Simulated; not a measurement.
**H_i (antibonding, by N) in Ca3Al2N4 (C2/c), charge −1**

How does the lattice of Ca3Al2N4 (C2/c) respond to H_i (antibonding, by N) at charge −1, and which states lie at the filling edge? The model is a cell of 72 host atoms with 1 H put in.

Method: plane-wave PAW DFT, PBEsol; relaxation and single points of a defect supercell at fixed charge in a uniform background.

### Step 1. The structure

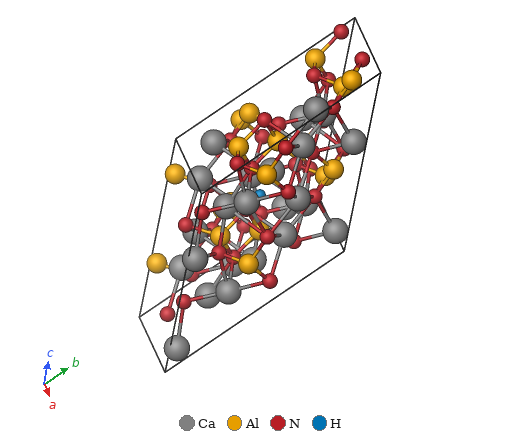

Start, viewed slightly off an axis; calcium grey, aluminium orange, nitrogen red, hydrogen blue. Some periodic images of atoms are drawn too.

The cell holds 73 atoms: 24 Ca, 16 Al, 32 N and 1 H. Cell: a = 9.866 Å, b = 11.675 Å, c = 13.328 Å, α = 45.9°, β = 60.2°, γ = 75.9°. It derives from Ca3Al2N4 (space group C2/c). Nearest the centre at fractional (0.416, 0.600, 0.370): H73 at 0.00 Å, N41 at 1.01 Å, Ca21 at 1.66 Å, Ca13 at 2.13 Å, Al25 at 2.33 Å, Ca3 at 2.66 Å, N69 at 2.67 Å, Al31 at 2.94 Å. The cell carries charge −1.

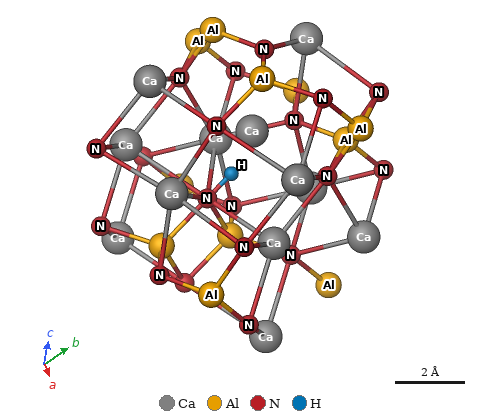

The atoms within 5 Å of the centre.

Structure file:

```xyz
73
Lattice="-0.1958 8.2069 5.4728 10.3059 0.0000 5.4863 10.5017 8.2069 0.0135" Properties=species:S:1:pos:R:3 pbc="T T T"
Ca    3.9488    2.9756    2.4898
Ca    9.1997    7.0790    2.4966
Ca    9.0039    7.0790    7.9693
Ca   14.2548   11.1825    7.9761
Ca    6.3571    5.2313    2.9965
Ca   11.6080    9.3348    3.0033
Ca   11.4122    9.3348    8.4760
Ca   16.6630   13.4382    8.4828
Ca   10.2570    3.2707    6.8545
Ca   15.5079    7.3741    6.8612
Ca    5.0061    7.3741    6.8477
Ca   10.2570   11.4776    6.8545
Ca   10.3549    4.9362    4.1181
Ca   15.6057    9.0397    4.1249
Ca    5.1040    9.0397    4.1113
Ca   10.3549   13.1431    4.1181
Ca    9.1018    1.1279    5.2329
Ca   14.3527    5.2313    5.2397
Ca    3.8510    5.2313    5.2262
Ca    9.1018    9.3348    5.2329
Ca   11.5101    7.0790    5.7397
Ca   16.7609   11.1825    5.7464
Ca    6.2592   11.1825    5.7329
Ca   11.5101   15.2860    5.7397
Al    8.1431    5.0799    5.9728
Al   13.3940    9.1833    5.9795
Al    2.8923    9.1833    5.9660
Al    8.1431   13.2868    5.9728
Al   12.4688    3.1270    4.9998
Al   17.7196    7.2305    5.0066
Al    7.2179    7.2305    4.9931
Al   12.4688   11.3339    4.9998
Al   12.3709    5.0799    7.7362
Al   17.6218    9.1833    7.7430
Al    7.1200    9.1833    7.7294
Al   12.3709   13.2868    7.7362
Al    8.2410    3.1270    3.2364
Al   13.4919    7.2305    3.2431
Al    2.9901    7.2305    3.2296
Al    8.2410   11.3339    3.2364
N     9.0375    6.7305    5.3780
N    14.2883   10.8339    5.3847
N     3.7866   10.8339    5.3712
N     9.0375   14.9374    5.3780
N     8.6196    3.4871    5.0544
N    13.8705    7.5906    5.0612
N     3.3687    7.5906    5.0477
N     8.6196   11.6940    5.0544
N     6.4215    2.6270    2.8515
N    11.6723    6.7305    2.8582
N    11.4765    6.7305    8.3310
N    16.7274   10.8339    8.3378
N     8.7175    4.7198    2.3181
N    13.9683    8.8233    2.3248
N    13.7726    8.8233    7.7976
N    19.0234   12.9267    7.8044
N     3.8845    5.5799    2.6348
N     9.1353    9.6834    2.6416
N     8.9396    9.6834    8.1143
N    14.1904   13.7868    8.1211
N     1.5885    3.4871    3.1682
N     6.8393    7.5906    3.1750
N     6.6435    7.5906    8.6477
N    11.8944   11.6940    8.6545
N    11.5744    1.4765    5.5946
N    16.8253    5.5799    5.6014
N     6.3236    5.5799    5.5878
N    11.5744    9.6834    5.5946
N    11.9923    4.7198    5.9181
N    17.2432    8.8233    5.9249
N     6.7414    8.8233    5.9114
N    11.9923   12.9267    5.9181
H     9.9864    6.4476    5.5756
```

Screening for the image-charge correction: ε∞ = principal values (5.47, 5.64, 5.68), ε0 = principal values (16.13, 16.35, 22.68), computed on the host (DFPT, PBEsol).

The cell's shortest repeat is 9.9 Å.

### Step 2. Relaxing the atoms, PBEsol

Each atom starts 0.05 Å or so off its site in a random direction. Forces are taken at one point at (¼, ¼, ¼). The cell holds 1 electron more than the neutral one, with a uniform background that keeps it neutral on the whole.

File qm1.relax/input.yaml:

```yaml
crystal:
  lattice:
    - [-0.19577325, 8.20690592, 5.47275331]
    - [10.30594619, 0.0, 5.48629118]
    - [10.50171944, 8.20690592, 0.01353787]
  atoms:
    - { symbol: Ca, position: [0.21604011, 0.2379503, 0.1465317] }
    - { symbol: Ca, position: [0.21604011, 0.2379503, 0.6465317] }
    - { symbol: Ca, position: [0.71604011, 0.7379503, 0.1465317] }
    - { symbol: Ca, position: [0.71604011, 0.7379503, 0.6465317] }
    - { symbol: Ca, position: [0.28395989, 0.2620497, 0.3534683] }
    - { symbol: Ca, position: [0.28395989, 0.2620497, 0.8534683] }
    - { symbol: Ca, position: [0.78395989, 0.7620497, 0.3534683] }
    - { symbol: Ca, position: [0.78395989, 0.7620497, 0.8534683] }
    - { symbol: Ca, position: [0.32426294, 0.92573706, 0.07426294] }
    - { symbol: Ca, position: [0.32426294, 0.92573706, 0.57426294] }
    - { symbol: Ca, position: [0.82426294, 0.42573706, 0.07426294] }
    - { symbol: Ca, position: [0.82426294, 0.42573706, 0.57426294] }
    - { symbol: Ca, position: [0.17573706, 0.57426294, 0.42573706] }
    - { symbol: Ca, position: [0.17573706, 0.57426294, 0.92573706] }
    - { symbol: Ca, position: [0.67573706, 0.07426294, 0.42573706] }
    - { symbol: Ca, position: [0.67573706, 0.07426294, 0.92573706] }
    - { symbol: Ca, position: [0.1034683, 0.8505221, 0.03395989] }
    - { symbol: Ca, position: [0.1034683, 0.8505221, 0.53395989] }
    - { symbol: Ca, position: [0.6034683, 0.3505221, 0.03395989] }
    - { symbol: Ca, position: [0.6034683, 0.3505221, 0.53395989] }
    - { symbol: Ca, position: [0.3965317, 0.6494779, 0.46604011] }
    - { symbol: Ca, position: [0.3965317, 0.6494779, 0.96604011] }
    - { symbol: Ca, position: [0.8965317, 0.1494779, 0.46604011] }
    - { symbol: Ca, position: [0.8965317, 0.1494779, 0.96604011] }
    - { symbol: Al, position: [0.45632748, 0.63306623, 0.16264998] }
    - { symbol: Al, position: [0.45632748, 0.63306623, 0.66264998] }
    - { symbol: Al, position: [0.95632748, 0.13306623, 0.16264998] }
    - { symbol: Al, position: [0.95632748, 0.13306623, 0.66264998] }
    - { symbol: Al, position: [0.04367252, 0.86693377, 0.33735002] }
    - { symbol: Al, position: [0.04367252, 0.86693377, 0.83735002] }
    - { symbol: Al, position: [0.54367252, 0.36693377, 0.33735002] }
    - { symbol: Al, position: [0.54367252, 0.36693377, 0.83735002] }
    - { symbol: Al, position: [0.41264998, 0.99795631, 0.20632748] }
    - { symbol: Al, position: [0.41264998, 0.99795631, 0.70632748] }
    - { symbol: Al, position: [0.91264998, 0.49795631, 0.20632748] }
    - { symbol: Al, position: [0.91264998, 0.49795631, 0.70632748] }
    - { symbol: Al, position: [0.08735002, 0.50204369, 0.29367252] }
    - { symbol: Al, position: [0.08735002, 0.50204369, 0.79367252] }
    - { symbol: Al, position: [0.58735002, 0.00204369, 0.29367252] }
    - { symbol: Al, position: [0.58735002, 0.00204369, 0.79367252] }
    - { symbol: "N", position: [0.46087693, 0.51962889, 0.35921945] }
    - { symbol: "N", position: [0.46087693, 0.51962889, 0.85921945] }
    - { symbol: "N", position: [0.96087693, 0.01962889, 0.35921945] }
    - { symbol: "N", position: [0.96087693, 0.01962889, 0.85921945] }
    - { symbol: "N", position: [0.25421628, 0.66727585, 0.17068213] }
    - { symbol: "N", position: [0.25421628, 0.66727585, 0.67068213] }
    - { symbol: "N", position: [0.75421628, 0.16727585, 0.17068213] }
    - { symbol: "N", position: [0.75421628, 0.16727585, 0.67068213] }
    - { symbol: "N", position: [0.10921945, 0.41027473, 0.21087693] }
    - { symbol: "N", position: [0.10921945, 0.41027473, 0.71087693] }
    - { symbol: "N", position: [0.60921945, 0.91027473, 0.21087693] }
    - { symbol: "N", position: [0.60921945, 0.91027473, 0.71087693] }
    - { symbol: "N", position: [0.07931787, 0.34217425, 0.49578372] }
    - { symbol: "N", position: [0.07931787, 0.34217425, 0.99578372] }
    - { symbol: "N", position: [0.57931787, 0.84217425, 0.49578372] }
    - { symbol: "N", position: [0.57931787, 0.84217425, 0.99578372] }
    - { symbol: "N", position: [0.39078055, 0.08972527, 0.28912307] }
    - { symbol: "N", position: [0.39078055, 0.08972527, 0.78912307] }
    - { symbol: "N", position: [0.89078055, 0.58972527, 0.28912307] }
    - { symbol: "N", position: [0.89078055, 0.58972527, 0.78912307] }
    - { symbol: "N", position: [0.42068213, 0.15782575, 0.00421628] }
    - { symbol: "N", position: [0.42068213, 0.15782575, 0.50421628] }
    - { symbol: "N", position: [0.92068213, 0.65782575, 0.00421628] }
    - { symbol: "N", position: [0.92068213, 0.65782575, 0.50421628] }
    - { symbol: "N", position: [0.03912307, 0.98037111, 0.14078055] }
    - { symbol: "N", position: [0.03912307, 0.98037111, 0.64078055] }
    - { symbol: "N", position: [0.53912307, 0.48037111, 0.14078055] }
    - { symbol: "N", position: [0.53912307, 0.48037111, 0.64078055] }
    - { symbol: "N", position: [0.24578372, 0.83272415, 0.32931787] }
    - { symbol: "N", position: [0.24578372, 0.83272415, 0.82931787] }
    - { symbol: "N", position: [0.74578372, 0.33272415, 0.32931787] }
    - { symbol: "N", position: [0.74578372, 0.33272415, 0.82931787] }
  supercell: [1, 1, 1]
  defects:
    - { interstitial: { symbol: H, position: [0.416075, 0.600323, 0.369555] } }
total_charge: -1
basis:
  ecutwfc: 420
  xc_grid: 2
hamiltonian:
  xc: pbesol
  pseudopotentials: { kind: paw, paw: { folder: soft_1 }, xc_functional: pbe }
kpoints:
  mp_grid: { grid: [1, 1, 1], shift: [0.25, 0.25, 0.25] }
scf:
  occupations: { method: fixed }
  max_iter: 100
output:
  forces: true
  charged_corrections:
    epsilon: [[5.63, 0.0, 0.04], [0.0, 5.68, 0.0], [0.04, 0.0, 5.48]]
    static_epsilon: [[16.38, 0.0, -0.46], [0.0, 16.13, 0.0], [-0.46, 0.0, 22.65]]
relax:
  f_tol: 0.02
  max_steps: 80
  random_displacement: { amplitude: 0.05, seed: 8477 }
checkpoint:
  write: "../qm1.relax.run"
  compress: false
  write_wavefunctions: true
  write_every: 100000
```

Launch:

```bash
> dft run input.yaml --threads 4 --pin off --max-ram 7536MiB --backend cpu --events-out ev --progress --plain --runs-dir out
```

Numbers of over 12 decimals in the logs are rounded to 6 here.

Output:

```text
[... repeated set-up lines and file paths are left out, and long positions are rounded to six places ...]
Engine: dft, aarch64-unknown-linux-gnu
Pseudopotentials: kind: paw
Pseudopotential: Ca, paw, valence charge 10, recommended cutoff 420 eV (normal), soft_1/Ca.paw
Pseudopotential: Al, paw, valence charge 3, recommended cutoff 420 eV (normal), soft_1/Al.paw
Pseudopotential: N, paw, valence charge 5, recommended cutoff 420 eV (normal), soft_1/N.paw
Pseudopotential: H, paw, valence charge 1, recommended cutoff 420 eV (normal), soft_1/H.paw
Functional definition: PBEsol
  exchange = pbesol_x
  correlation = pbesol_c
Crystal: 73 atoms, lattice volume = 943.400 Å³
Basis set: ecut = 420 eV, 18479 PW (Γ), exchange–correlation on 144×160×180 points (8 copies of the dense FFT grid, shifted against one another)
Bands: 298, of which v1, the nominal top of the filled ones, is band 225 counted from 1 (224 counted from 0)
Symmetry: 1 space group operations
k-points: 1
Non-local potential: Ca, projectors of the file, l = 0: 3, l = 1: 2, l = 2: 2
Non-local potential: Al, projectors of the file, l = 0: 2, l = 1: 2, l = 2: 1
Non-local potential: N, projectors of the file, l = 0: 2, l = 1: 2, l = 2: 1
Non-local potential: H, projectors of the file, l = 0: 2, l = 1: 1
PAW form: soft (Blöchl's): semilocal exchange-correlation on the pseudo side does not see the compensation charge
PAW frozen core: Ca, regenerated for the run's functional, and the local potential with it (the file was generated under x = pbe(κ = 0.804, μ = 0.219515), c = pbe(β = 0.066725))
PAW frozen core: Al, regenerated for the run's functional, and the local potential with it (the file was generated under x = pbe(κ = 0.804, μ = 0.219515), c = pbe(β = 0.066725))
PAW frozen core: N, regenerated for the run's functional, and the local potential with it (the file was generated under x = pbe(κ = 0.804, μ = 0.219515), c = pbe(β = 0.066725))
PAW one-centre angular grid: Ca, 110 points (default); XC on 64 Gauss nodes
PAW one-centre angular grid: Al, 110 points (default); XC on 64 Gauss nodes
PAW one-centre angular grid: N, 110 points (default); XC on 64 Gauss nodes
PAW one-centre angular grid: H, 110 points (default); XC on 64 Gauss nodes
Initial density: superposition of atomic densities (chi_scale 0.1, normalization cell, long waves kept (reshape's long-wave potential 0.12 eV rms))
Initial wavefunctions: pseudopotential atomic-orbital guess
Functional: x = pbesol(κ = 0.804, μ = 0.123457), c = pbesol(β = 0.046)
SCF iter   1: F=—  HF=-63659.022539 eV  |F-HF|=—  |Δ(HF+E_count)|=         —  Δρ=5.75e-2  dr2=5.11e1  ethr=3.10e-3  ⟨swp⟩=6.0  Hψ=859  notcnv=0  defer=66
preconditioner: auto → Resta (q_TF=auto, 2.412 Å⁻¹)  ε∞=5.2  [insulator: Δε(μ)=0.060 eV  Ē_g=9.458 eV  n_scr=222 (ndim 8)  ℏωp=19.4 eV  f_vac=0.000  ε∞_Penn≈5.2]
SCF iter   2: F=—  HF=-63645.577609 eV  |F-HF|=—  |Δ(HF+E_count)|=    1.34e1  Δρ=3.26e-2  dr2=1.44e1  ethr=3.10e-3  ⟨swp⟩=3.0  Hψ=515  notcnv=0  defer=71
SCF iter   3: F=—  HF=-63642.648785 eV  |F-HF|=—  |Δ(HF+E_count)|=    2.93e0  Δρ=1.53e-2  dr2=5.61e0  ethr=3.10e-3  ⟨swp⟩=4.0  Hψ=761  notcnv=0  defer=69
SCF iter   4: F=—  HF=-63641.627600 eV  |F-HF|=—  |Δ(HF+E_count)|=    1.02e0  Δρ=6.55e-3  dr2=1.05e0  ethr=1.25e-3  ⟨swp⟩=4.0  Hψ=345  notcnv=0  defer=69
SCF iter   5: F=—  HF=-63641.506181 eV  |F-HF|=—  |Δ(HF+E_count)|=   1.21e-1  Δρ=7.72e-3  dr2=1.99e0  ethr=2.34e-4  ⟨swp⟩=4.0  Hψ=551  notcnv=0  defer=70
SCF iter   6: F=—  HF=-63641.427206 eV  |F-HF|=—  |Δ(HF+E_count)|=   7.90e-2  Δρ=1.87e-3  dr2=5.51e-2  ethr=2.34e-4  ⟨swp⟩=3.0  Hψ=238  notcnv=0  defer=71
SCF iter   7: F=—  HF=-63641.420501 eV  |F-HF|=—  |Δ(HF+E_count)|=   6.70e-3  Δρ=8.26e-4  dr2=9.78e-3  ethr=1.22e-5  ⟨swp⟩=3.0  Hψ=366  notcnv=0  defer=71
SCF iter   8: F=—  HF=-63641.419723 eV  |F-HF|=—  |Δ(HF+E_count)|=   7.79e-4  Δρ=4.86e-4  dr2=6.48e-3  ethr=2.17e-6  ⟨swp⟩=3.0  Hψ=502  notcnv=0  defer=71
SCF iter   9: F=—  HF=-63641.419538 eV  |F-HF|=—  |Δ(HF+E_count)|=   1.85e-4  Δρ=2.85e-4  dr2=2.74e-3  ethr=1.44e-6  ⟨swp⟩=2.0  Hψ=234  notcnv=0  defer=71
SCF iter  10: F=—  HF=-63641.419406 eV  |F-HF|=—  |Δ(HF+E_count)|=   1.32e-4  Δρ=1.11e-4  dr2=2.75e-4  ethr=6.08e-7  ⟨swp⟩=2.0  Hψ=404  notcnv=0  defer=71
SCF iter  11: F=—  HF=-63641.419388 eV  |F-HF|=—  |Δ(HF+E_count)|=   1.80e-5  Δρ=7.09e-5  dr2=1.38e-4  ethr=6.12e-8  ⟨swp⟩=2.0  Hψ=362  notcnv=0  defer=71
SCF iter  12: F=—  HF=-63641.419377 eV  |F-HF|=—  |Δ(HF+E_count)|=   1.11e-5  Δρ=2.24e-5  dr2=1.32e-5  ethr=3.06e-8  ⟨swp⟩=2.0  Hψ=330  notcnv=0  defer=71
SCF iter  13: F=-63641.419376 eV  HF=-63641.419376 eV  |F-HF|=4.73e-7  |Δ(HF+E_count)|=   7.93e-7  Δρ=7.60e-6  dr2=6.39e-7  ethr=2.22e-9  ⟨swp⟩=4.0  Hψ=729  notcnv=0
SCF 1 converged in 13 iterations: F = -63641.419376 eV  dr2 = 6.39e-7
  greatest PAW one-centre occupation: 0.995 electrons in one spin orbital (limit 2), on the Ca atom at site 14 (counted from 0), in its partial waves of l = 0
relax step   1: F+E_penalty+E_count = -63641.41937557 eV  Δ(F+E_penalty+E_count) = +0.000e0 eV  max|allowed force component| = 3.584e0 eV/Å  Δτ_max = 0.0000 Å  (13 SCF iters, dr2 threshold 1.00e-5 eV, accepted)
[...]
relax step  13: F+E_penalty+E_count = -63644.27824291 eV  Δ(F+E_penalty+E_count) = -3.480e-2 eV  max|allowed force component| = 7.040e-1 eV/Å  Δτ_max = 0.0840 Å  (6 SCF iters, dr2 threshold 3.41e-5 eV, accepted)
relax step  14: F+E_penalty+E_count = -63644.53676114 eV  Δ(F+E_penalty+E_count) = -2.585e-1 eV  max|allowed force component| = 1.709e0 eV/Å  Δτ_max = 0.1973 Å  (6 SCF iters, dr2 threshold 1.00e-4 eV, accepted)
relax step  15: F+E_penalty+E_count = -63645.05382180 eV  Δ(F+E_penalty+E_count) = -5.171e-1 eV  max|allowed force component| = 1.786e0 eV/Å  Δτ_max = 0.1995 Å  (5 SCF iters, dr2 threshold 1.00e-4 eV, accepted)
relax step  16: F+E_penalty+E_count = -63645.45335846 eV  Δ(F+E_penalty+E_count) = -3.995e-1 eV  max|allowed force component| = 1.383e0 eV/Å  Δτ_max = 0.1949 Å  (5 SCF iters, dr2 threshold 1.00e-4 eV, accepted)
relax step  17: F+E_penalty+E_count = -63645.75929875 eV  Δ(F+E_penalty+E_count) = -3.059e-1 eV  max|allowed force component| = 6.356e-1 eV/Å  Δτ_max = 0.1949 Å  (5 SCF iters, dr2 threshold 1.00e-4 eV, accepted)
relax step  18: F+E_penalty+E_count = -63645.94844204 eV  Δ(F+E_penalty+E_count) = -1.891e-1 eV  max|allowed force component| = 4.480e-1 eV/Å  Δτ_max = 0.1946 Å  (5 SCF iters, dr2 threshold 8.54e-5 eV, accepted)
relax step  19: F+E_penalty+E_count = -63646.10709712 eV  Δ(F+E_penalty+E_count) = -1.587e-1 eV  max|allowed force component| = 2.306e-1 eV/Å  Δτ_max = 0.2000 Å  (5 SCF iters, dr2 threshold 4.24e-5 eV, accepted)
relax step  20: F+E_penalty+E_count = -63646.17083862 eV  Δ(F+E_penalty+E_count) = -6.374e-2 eV  max|allowed force component| = 4.365e-2 eV/Å  Δτ_max = 0.1881 Å  (6 SCF iters, dr2 threshold 1.41e-5 eV, accepted)
[...]
relax step  21: F+E_penalty+E_count = -63646.17221160 eV  Δ(F+E_penalty+E_count) = -1.373e-3 eV  max|allowed force component| = 1.427e-2 eV/Å  Δτ_max = 0.0151 Å  (7 SCF iters, accepted)
NSCF: frozen V_eff on 1 k-points
the band table was solved once a step of the walk had ended and its energy, with any forces and stress, was formed, with the checks that follow a solve (1347 applications of the Hamiltonian). They found nothing against the state; [...]
SCF converged after 7 iterations
Free energy (F): -63646.172212 eV
Harris-Foulkes:  -63646.172212 eV  (|F-HF|=1.61e-9)
Internal energy: -63646.172212 eV  (E = F + TS)
E sigma→0 (E₀):  -63646.172212 eV
Fermi energy:    8.750277 eV
--- Per-component energies (eV) ---
  E_band       = -2078.228904
  E_kinetic    = 10701.231951
  E_local      = -20933.963315  (includes V_loc(G=0)·N_el)
  E_nonlocal   = 3473.639743
  E_hartree    = 6941.257131
  E_xc         = -5601.460758
  E_vxc        = -6766.019740  (∫ρ·V_xc dr)
  E_paw        = -31496.224566  (= ΣΔE_a)
  E_vpaw       = -2435.657476  (= ΣTr[D̂ρ^β])
  E_aug_tail   = 0.025845  (compensation charges beyond the density's cutoff)
  E_ewald      = -26734.734696
  E_core_change = 4.056454  (= ΣΔE_core)
  E_smearing   = -0.000000  (= −TS)
  E_closure    = 0.000000  (closes the sum)
  E_deformation_potential = -19.013427  (in the stress; not in F)
  Σ components = -63646.172212   (vs F -63646.172212, Δ=0.00e0)
--- Forces (eV/Å), atoms counted from 1 ---
  atom   1  Ca    -0.00256610     0.00087707    -0.00210604
  atom   2  Ca     0.00289853     0.00252735    -0.00380616
  atom   3  Ca    -0.00183545     0.00021456    -0.00325168
  [... 9 atoms left out ...]
  atom  13  Ca     0.00301488    -0.00083024    -0.00399101
  [... 6 atoms left out ...]
  atom  20  Ca    -0.00210364     0.00197287    -0.00458198
  atom  21  Ca     0.00157399     0.00952896    -0.00084215
  [... 3 atoms left out ...]
  atom  25  Al    -0.00842801    -0.00529461     0.00213903
  [... 5 atoms left out ...]
  atom  31  Al    -0.01035353     0.00895618    -0.00820528
  [... 9 atoms left out ...]
  atom  41  N     -0.00087154    -0.00151547     0.00533291
  [... 9 atoms left out ...]
  atom  51  N      0.00219244     0.00490731     0.00451750
  [... 17 atoms left out ...]
  atom  69  N     -0.00591068     0.00622122     0.00121270
  [... 3 atoms left out ...]
  atom  73  H      0.00523189    -0.00671180    -0.00195398
  max |Σ_I F_I| component: 1.37e-5 eV/Å
--- Charged-cell corrections in eV (Makov–Payne, q = -1.000 e, ε = [[16.380, 0.000, -0.460], [0.000, 16.130, 0.000], [-0.460, 0.000, 22.650]]) ---
  F (periodic)     = -63646.172212  (uncorrected; the corrections below are reported, never added to it)
  E_corr1          = +0.114574  (monopole, q²α_M/2ε̄L, of the cell on which ε is isotropic)
  F Makov-Payne    = -63646.057637  (F + E_corr1; no measured alignment; for a localised charge, not one spread in a band: unchecked)
  no potential alignment in this run, which stands beside a crystal: run the host's input off dft write-host-input, and read the two finished runs by dft place-levels (neither reads a slab, a wire or a sheet, whose cell leaves a vacuum)
--- Band table (eV) ---
  k-point 0: bands = ["-30.4527", "-30.4290", "-30.4263", "-30.4140", [... 290 left out ...] "14.9439", "14.9784", "14.9917", "15.0579"]
--- Relaxed structure (21 steps of the walk, 20 accepted, 0 SCFs on fresh bases) ---
  F+E_penalty+E_count = -63646.17221160 eV   max|allowed force component| = 1.427e-2 eV/Å
  atoms:
    - { symbol: Ca, position: [0.210193, 0.233721, 0.150436] }
    - { symbol: Ca, position: [0.218195, 0.242903, 0.641477] }
    - { symbol: Ca, position: [0.713090, 0.738427, 0.147890] }
    [... 9 atoms left out ...]
    - { symbol: Ca, position: [0.172416, 0.574181, 0.424316] }
    [... 6 atoms left out ...]
    - { symbol: Ca, position: [0.603032, 0.367299, 0.523357] }
    - { symbol: Ca, position: [0.395038, 0.647499, 0.464769] }
    [... 3 atoms left out ...]
    - { symbol: Al, position: [0.452663, 0.630394, 0.163705] }
    [... 5 atoms left out ...]
    - { symbol: Al, position: [0.538980, 0.363779, 0.338378] }
    [... 9 atoms left out ...]
    - { symbol: N, position: [0.440003, 0.506570, 0.366957] }
    [... 9 atoms left out ...]
    - { symbol: N, position: [0.612901, 0.931074, 0.193980] }
    [... 17 atoms left out ...]
    - { symbol: N, position: [0.242255, 0.833468, 0.328445] }
    [... 3 atoms left out ...]
    - { symbol: H, position: [0.624900, 0.621590, 0.378198] }
```

Wall time 3.2 min (4 threads of Arm Neoverse V2, shared host); peak memory 1.9 GiB; 12 min of CPU time.

(Continued in part 2 of 3.)

[Logs are printed without paths, hosts, clocks, repeated set-up lines and the standing remarks that a program may print on its own settings, such as how far it seeks lower states.]

[Hosts, paths, dates, database ids (printed as entryN), source tags and the programs' standing remarks are cut or masked in the printed files.]

[A defect's name tells the site on which it was built; relaxed atoms can leave that site.]

[For some hosts the program warned that the k-mesh of the response run may be too coarse for force constants and the static dielectric constant; such warnings are not shown here.]
